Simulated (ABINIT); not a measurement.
**Single-point calculation, with input and output: Cr (part 1 of 2)**

- system: Cr (P6₃/mmc, 2 atoms in the cell)
- method: Kohn-Sham DFT of a periodic cell, PBEsol, JTH PAW PBE v2.0, spin-polarised (ABINIT 10.8.3)

The structure derives from an entry of the Crystallography Open Database.

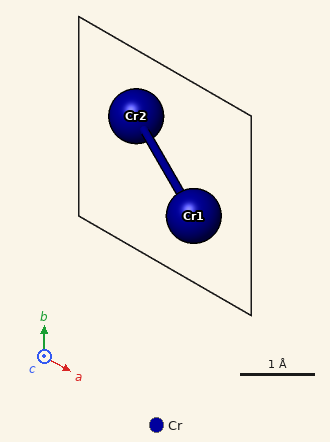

**Figure 1.** The input geometry (ball-and-stick view of the cell of the calculation, along the c axis; atoms are numbered from 1 in the order of the input). An atom can appear more than once, as a periodic image.

Input file:
```
pp_dirpath "./"
pseudos "Cr.GGA_PBE-JTH.xml"

acell 3*1.0 Angstrom
rprim
     2.7140000000     0.0000000000     0.0000000000
    -1.3570000000     2.3503929459     0.0000000000
     0.0000000000     0.0000000000     4.4100000000
ntypat 1
znucl 24
natom 2
typat 1 1
xcart
     1.3570000001     0.7834643152     3.3075000000
    -0.0000000001     1.5669286307     1.1025000000 Angstrom

ecut 23.0
pawecutdg 45.0
pawxcdev 0

kptopt 1
ngkpt 11 11 6
nshiftk 1
shiftk 0.0 0.0 0.0

ixc -116133

nband 20
occopt 3
tsmear 0.00183747

nsppol 2
spinat
     0.0000000000     0.0000000000     3.0000000000
     0.0000000000     0.0000000000     3.0000000000

nstep 100
tolvrs 1.0e-9

iomode 3
prtwf 0
prtden 0
prteig 0
prtebands 0
enunit 1
```

Run on 1 thread of Arm Neoverse V1, 24 GiB of memory available, shared host.

Launched with:
```bash
abinit run.abi > log 2>&1
```

The program's output:
```
.Version 10.8.3 of ABINIT
 Symmetries : space group P6_3/m m c (#194); Bravais hP (primitive hexag.)
================================================================================
 Values of the parameters that define the memory need of the present run
     intxc =       0    ionmov =       0      iscf =      17    lmnmax =      18
     lnmax =       6     mgfft =      36  mpssoang =       3    mqgrid =    3001
     natom =       2  nloc_mem =       2    nspden =       2   nspinor =       1
    nsppol =       2      nsym =      24    n1xccc =       1    ntypat =       1
    occopt =       3   xclevel =       2
       mpw =        1021          nfft =       20736          nkpt =          64
 PAW method is used; the additional fine FFT grid is defined by:
   mgfftf=        54    nfftf =     55296
================================================================================
================================================================================

--------------------------------------------------------------------------------
------------- Echo of variables that govern the present computation ------------
--------------------------------------------------------------------------------
 -outvars: echo values of preprocessed input variables --------
            acell      1.8897261259E+00  1.8897261259E+00  1.8897261259E+00 Bohr
              amu      5.19961000E+01
             ecut      2.30000000E+01 Hartree
           enunit           1
                       outvar_i_n : Printing only first  50 k-points.
              ixc     -116133
                       outvar_i_n : Printing only first  50 k-points.
         kptrlatt       11    0    0      0   11    0      0    0    6
          kptrlen      5.00021533E+01
            natom           2
            nband          20
            ngfft          24      24      36
          ngfftdg          32      32      54
             nkpt          64
           nspden           2
           nsppol           2
            nstep         100
             nsym          24
           ntypat           1
                       prtocc : prtvol=0, do not print more k-points.
                       1.000000  1.000000  1.000000  1.000000  1.000000  1.000000
                       1.000000  1.000000  1.000000  1.000000  1.000000  1.000000
                       1.000000  1.000000  0.000000  0.000000  0.000000  0.000000
                       0.000000  0.000000
                       1.000000  1.000000  1.000000  1.000000  1.000000  1.000000
                       1.000000  1.000000  1.000000  1.000000  1.000000  1.000000
                       1.000000  1.000000  0.000000  0.000000  0.000000  0.000000
                       0.000000  0.000000
                       1.000000  1.000000  1.000000  1.000000  1.000000  1.000000
                       1.000000  1.000000  1.000000  1.000000  1.000000  1.000000
                       1.000000  1.000000  0.000000  0.000000  0.000000  0.000000
                       0.000000  0.000000
                       1.000000  1.000000  1.000000  1.000000  1.000000  1.000000
                       1.000000  1.000000  1.000000  1.000000  1.000000  1.000000
                       1.000000  1.000000  0.000000  0.000000  0.000000  0.000000
                       0.000000  0.000000
                       1.000000  1.000000  1.000000  1.000000  1.000000  1.000000
                       1.000000  1.000000  1.000000  1.000000  1.000000  1.000000
                       1.000000  1.000000  0.000000  0.000000  0.000000  0.000000
                       0.000000  0.000000
                       1.000000  1.000000  1.000000  1.000000  1.000000  1.000000
                       1.000000  1.000000  1.000000  1.000000  1.000000  1.000000
                       1.000000  1.000000  0.000000  0.000000  0.000000  0.000000
                       0.000000  0.000000
                       1.000000  1.000000  1.000000  1.000000  1.000000  1.000000
                       1.000000  1.000000  1.000000  1.000000  1.000000  1.000000
                       1.000000  1.000000  0.000000  0.000000  0.000000  0.000000
                       0.000000  0.000000
                       1.000000  1.000000  1.000000  1.000000  1.000000  1.000000
                       1.000000  1.000000  1.000000  1.000000  1.000000  1.000000
                       1.000000  1.000000  0.000000  0.000000  0.000000  0.000000
                       0.000000  0.000000
                       1.000000  1.000000  1.000000  1.000000  1.000000  1.000000
                       1.000000  1.000000  1.000000  1.000000  1.000000  1.000000
                       1.000000  1.000000  0.000000  0.000000  0.000000  0.000000
                       0.000000  0.000000
                       1.000000  1.000000  1.000000  1.000000  1.000000  1.000000
                       1.000000  1.000000  1.000000  1.000000  1.000000  1.000000
                       1.000000  1.000000  0.000000  0.000000  0.000000  0.000000
                       0.000000  0.000000
                       1.000000  1.000000  1.000000  1.000000  1.000000  1.000000
                       1.000000  1.000000  1.000000  1.000000  1.000000  1.000000
                       1.000000  1.000000  0.000000  0.000000  0.000000  0.000000
                       0.000000  0.000000
                       1.000000  1.000000  1.000000  1.000000  1.000000  1.000000
                       1.000000  1.000000  1.000000  1.000000  1.000000  1.000000
                       1.000000  1.000000  0.000000  0.000000  0.000000  0.000000
                       0.000000  0.000000
                       1.000000  1.000000  1.000000  1.000000  1.000000  1.000000
                       1.000000  1.000000  1.000000  1.000000  1.000000  1.000000
                       1.000000  1.000000  0.000000  0.000000  0.000000  0.000000
                       0.000000  0.000000
                       1.000000  1.000000  1.000000  1.000000  1.000000  1.000000
                       1.000000  1.000000  1.000000  1.000000  1.000000  1.000000
                       1.000000  1.000000  0.000000  0.000000  0.000000  0.000000
                       0.000000  0.000000
                       1.000000  1.000000  1.000000  1.000000  1.000000  1.000000
                       1.000000  1.000000  1.000000  1.000000  1.000000  1.000000
                       1.000000  1.000000  0.000000  0.000000  0.000000  0.000000
                       0.000000  0.000000
                       1.000000  1.000000  1.000000  1.000000  1.000000  1.000000
                       1.000000  1.000000  1.000000  1.000000  1.000000  1.000000
                       1.000000  1.000000  0.000000  0.000000  0.000000  0.000000
                       0.000000  0.000000
                       1.000000  1.000000  1.000000  1.000000  1.000000  1.000000
                       1.000000  1.000000  1.000000  1.000000  1.000000  1.000000
                       1.000000  1.000000  0.000000  0.000000  0.000000  0.000000
                       0.000000  0.000000
                       1.000000  1.000000  1.000000  1.000000  1.000000  1.000000
                       1.000000  1.000000  1.000000  1.000000  1.000000  1.000000
                       1.000000  1.000000  0.000000  0.000000  0.000000  0.000000
                       0.000000  0.000000
                       1.000000  1.000000  1.000000  1.000000  1.000000  1.000000
                       1.000000  1.000000  1.000000  1.000000  1.000000  1.000000
                       1.000000  1.000000  0.000000  0.000000  0.000000  0.000000
                       0.000000  0.000000
                       1.000000  1.000000  1.000000  1.000000  1.000000  1.000000
                       1.000000  1.000000  1.000000  1.000000  1.000000  1.000000
                       1.000000  1.000000  0.000000  0.000000  0.000000  0.000000
                       0.000000  0.000000
                       1.000000  1.000000  1.000000  1.000000  1.000000  1.000000
                       1.000000  1.000000  1.000000  1.000000  1.000000  1.000000
                       1.000000  1.000000  0.000000  0.000000  0.000000  0.000000
                       0.000000  0.000000
                       1.000000  1.000000  1.000000  1.000000  1.000000  1.000000
                       1.000000  1.000000  1.000000  1.000000  1.000000  1.000000
                       1.000000  1.000000  0.000000  0.000000  0.000000  0.000000
                       0.000000  0.000000
                       1.000000  1.000000  1.000000  1.000000  1.000000  1.000000
                       1.000000  1.000000  1.000000  1.000000  1.000000  1.000000
                       1.000000  1.000000  0.000000  0.000000  0.000000  0.000000
                       0.000000  0.000000
                       1.000000  1.000000  1.000000  1.000000  1.000000  1.000000
                       1.000000  1.000000  1.000000  1.000000  1.000000  1.000000
                       1.000000  1.000000  0.000000  0.000000  0.000000  0.000000
                       0.000000  0.000000
                       1.000000  1.000000  1.000000  1.000000  1.000000  1.000000
                       1.000000  1.000000  1.000000  1.000000  1.000000  1.000000
                       1.000000  1.000000  0.000000  0.000000  0.000000  0.000000
                       0.000000  0.000000
                       1.000000  1.000000  1.000000  1.000000  1.000000  1.000000
                       1.000000  1.000000  1.000000  1.000000  1.000000  1.000000
                       1.000000  1.000000  0.000000  0.000000  0.000000  0.000000
                       0.000000  0.000000
                       1.000000  1.000000  1.000000  1.000000  1.000000  1.000000
                       1.000000  1.000000  1.000000  1.000000  1.000000  1.000000
                       1.000000  1.000000  0.000000  0.000000  0.000000  0.000000
                       0.000000  0.000000
                       1.000000  1.000000  1.000000  1.000000  1.000000  1.000000
                       1.000000  1.000000  1.000000  1.000000  1.000000  1.000000
                       1.000000  1.000000  0.000000  0.000000  0.000000  0.000000
                       0.000000  0.000000
                       1.000000  1.000000  1.000000  1.000000  1.000000  1.000000
                       1.000000  1.000000  1.000000  1.000000  1.000000  1.000000
                       1.000000  1.000000  0.000000  0.000000  0.000000  0.000000
                       0.000000  0.000000
                       1.000000  1.000000  1.000000  1.000000  1.000000  1.000000
                       1.000000  1.000000  1.000000  1.000000  1.000000  1.000000
                       1.000000  1.000000  0.000000  0.000000  0.000000  0.000000
                       0.000000  0.000000
                       1.000000  1.000000  1.000000  1.000000  1.000000  1.000000
                       1.000000  1.000000  1.000000  1.000000  1.000000  1.000000
                       1.000000  1.000000  0.000000  0.000000  0.000000  0.000000
                       0.000000  0.000000
                       1.000000  1.000000  1.000000  1.000000  1.000000  1.000000
                       1.000000  1.000000  1.000000  1.000000  1.000000  1.000000
                       1.000000  1.000000  0.000000  0.000000  0.000000  0.000000
                       0.000000  0.000000
                       1.000000  1.000000  1.000000  1.000000  1.000000  1.000000
                       1.000000  1.000000  1.000000  1.000000  1.000000  1.000000
                       1.000000  1.000000  0.000000  0.000000  0.000000  0.000000
                       0.000000  0.000000
                       1.000000  1.000000  1.000000  1.000000  1.000000  1.000000
                       1.000000  1.000000  1.000000  1.000000  1.000000  1.000000
                       1.000000  1.000000  0.000000  0.000000  0.000000  0.000000
                       0.000000  0.000000
                       1.000000  1.000000  1.000000  1.000000  1.000000  1.000000
                       1.000000  1.000000  1.000000  1.000000  1.000000  1.000000
                       1.000000  1.000000  0.000000  0.000000  0.000000  0.000000
                       0.000000  0.000000
                       1.000000  1.000000  1.000000  1.000000  1.000000  1.000000
                       1.000000  1.000000  1.000000  1.000000  1.000000  1.000000
                       1.000000  1.000000  0.000000  0.000000  0.000000  0.000000
                       0.000000  0.000000
                       1.000000  1.000000  1.000000  1.000000  1.000000  1.000000
                       1.000000  1.000000  1.000000  1.000000  1.000000  1.000000
                       1.000000  1.000000  0.000000  0.000000  0.000000  0.000000
                       0.000000  0.000000
                       1.000000  1.000000  1.000000  1.000000  1.000000  1.000000
                       1.000000  1.000000  1.000000  1.000000  1.000000  1.000000
                       1.000000  1.000000  0.000000  0.000000  0.000000  0.000000
                       0.000000  0.000000
                       1.000000  1.000000  1.000000  1.000000  1.000000  1.000000
                       1.000000  1.000000  1.000000  1.000000  1.000000  1.000000
                       1.000000  1.000000  0.000000  0.000000  0.000000  0.000000
                       0.000000  0.000000
                       1.000000  1.000000  1.000000  1.000000  1.000000  1.000000
                       1.000000  1.000000  1.000000  1.000000  1.000000  1.000000
                       1.000000  1.000000  0.000000  0.000000  0.000000  0.000000
                       0.000000  0.000000
                       1.000000  1.000000  1.000000  1.000000  1.000000  1.000000
                       1.000000  1.000000  1.000000  1.000000  1.000000  1.000000
                       1.000000  1.000000  0.000000  0.000000  0.000000  0.000000
                       0.000000  0.000000
                       1.000000  1.000000  1.000000  1.000000  1.000000  1.000000
                       1.000000  1.000000  1.000000  1.000000  1.000000  1.000000
                       1.000000  1.000000  0.000000  0.000000  0.000000  0.000000
                       0.000000  0.000000
                       1.000000  1.000000  1.000000  1.000000  1.000000  1.000000
                       1.000000  1.000000  1.000000  1.000000  1.000000  1.000000
                       1.000000  1.000000  0.000000  0.000000  0.000000  0.000000
                       0.000000  0.000000
                       1.000000  1.000000  1.000000  1.000000  1.000000  1.000000
                       1.000000  1.000000  1.000000  1.000000  1.000000  1.000000
                       1.000000  1.000000  0.000000  0.000000  0.000000  0.000000
                       0.000000  0.000000
                       1.000000  1.000000  1.000000  1.000000  1.000000  1.000000
                       1.000000  1.000000  1.000000  1.000000  1.000000  1.000000
                       1.000000  1.000000  0.000000  0.000000  0.000000  0.000000
                       0.000000  0.000000
                       1.000000  1.000000  1.000000  1.000000  1.000000  1.000000
                       1.000000  1.000000  1.000000  1.000000  1.000000  1.000000
```
